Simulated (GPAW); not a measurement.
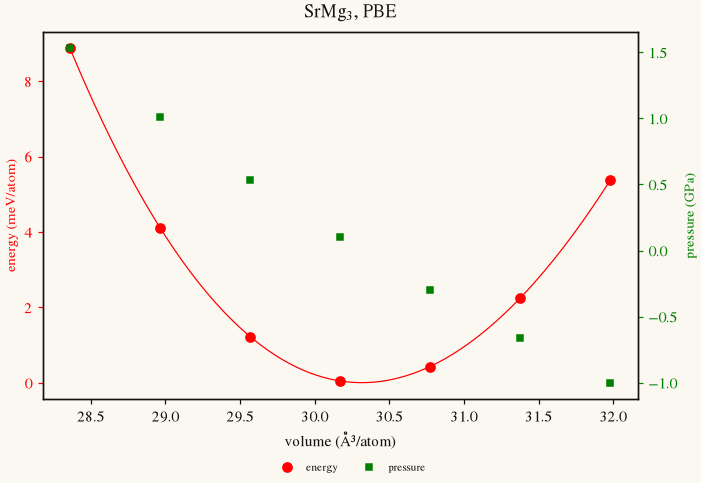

**Figure.** Energy and pressure against volume for SrMg₃, space group P-6m2 (No. 187).

A third-order Birch–Murnaghan fit gives V0 = 30.32 Å³/atom, B0 = 20.4 GPa and B′ = 3.5. The energy is 8.87 meV/atom at volume 28.36 Å³/atom and 5.39 meV/atom at 31.98 Å³/atom; the lowest computed point is at volume 30.17 Å³/atom (0.04 meV/atom). The pressure falls from 1.53 GPa at volume 28.36 Å³/atom to −1.00 GPa at 31.98 Å³/atom, and changes sign near 30.32 Å³/atom.

How it was computed, with GPAW 26.7.0: PAW DFT in plane waves, on a grid or in atomic orbitals, no spin polarisation; energies at scaled volumes of the given cell, shape and fractions fixed, counted from the fit's minimum, third-order Birch-Murnaghan fit. Level: PBE.

- k mesh: 9×9×3
- occupations: Fermi–Dirac
- smearing width: 0.05 eV
- potentials: GPAW PAW data sets (gpaw data 1.2.1)
- wave cutoff: 800 eV
- program settings: basis pw

Structure:
```
Sr Mg
1.0
     3.56868    0.00000    0.00000
    -1.78434    3.09057    0.00000
     0.00000    0.00000   10.94239
Sr Mg
1 3
Direct
  0.66667 0.33333 0.50000
  0.00000 0.00000 0.77182
  0.00000 0.00000 0.22818
  0.66667 0.33333 0.00000
```

Keep in mind: shape and atomic fractions are frozen while scaling, which makes layered, chain and framework solids too stiff.

Input file:
```
from ase.eos import EquationOfState
from ase.io import Trajectory, read
from ase.units import GPa
from gpaw import GPAW, PW

atoms = read('SrMg3.xyz')

traj = Trajectory('eos.traj', 'w')
volumes, energies = [], []
for x in [0.94, 0.96, 0.98, 1.0, 1.02, 1.04, 1.06]:
    a = atoms.copy()
    a.set_cell(atoms.cell * x**(1 / 3), scale_atoms=True)
    calc = GPAW(mode=PW(800),
                xc='PBE',
                kpts={'size': (9, 9, 3), 'gamma': True},
                occupations={'name': 'fermi-dirac', 'width': 0.05},
                nbands=33,
                convergence={'density': 1e-05, 'energy': 1e-05},
                maxiter=150,
                txt=f'eos-{x:.2f}.txt')
    a.calc = calc
    energies.append(a.get_potential_energy(force_consistent=True))
    volumes.append(a.get_volume())
    p = -a.get_stress()[:3].mean() / GPa
    calc.write(f'eos-{x:.2f}.gpw')
    traj.write(a)
    print(f'{x:.2f} {volumes[-1]:10.4f} A^3 {energies[-1]:14.6f} eV {p:9.3f} GPa', flush=True)

v0, e0, B = EquationOfState(volumes, energies, eos='birchmurnaghan').fit()
print(f'V0 = {v0:.4f} A^3, E0 = {e0:.6f} eV, B0 = {B / GPa:.2f} GPa')
```

Launched with:
```bash
OMP_NUM_THREADS=1 python run.py
```

Cost: the PBE equation of state behind this (4 atoms in its input) took 11 min of wall time on one thread of Arm Neoverse V1. The host was shared, so the time is rough.
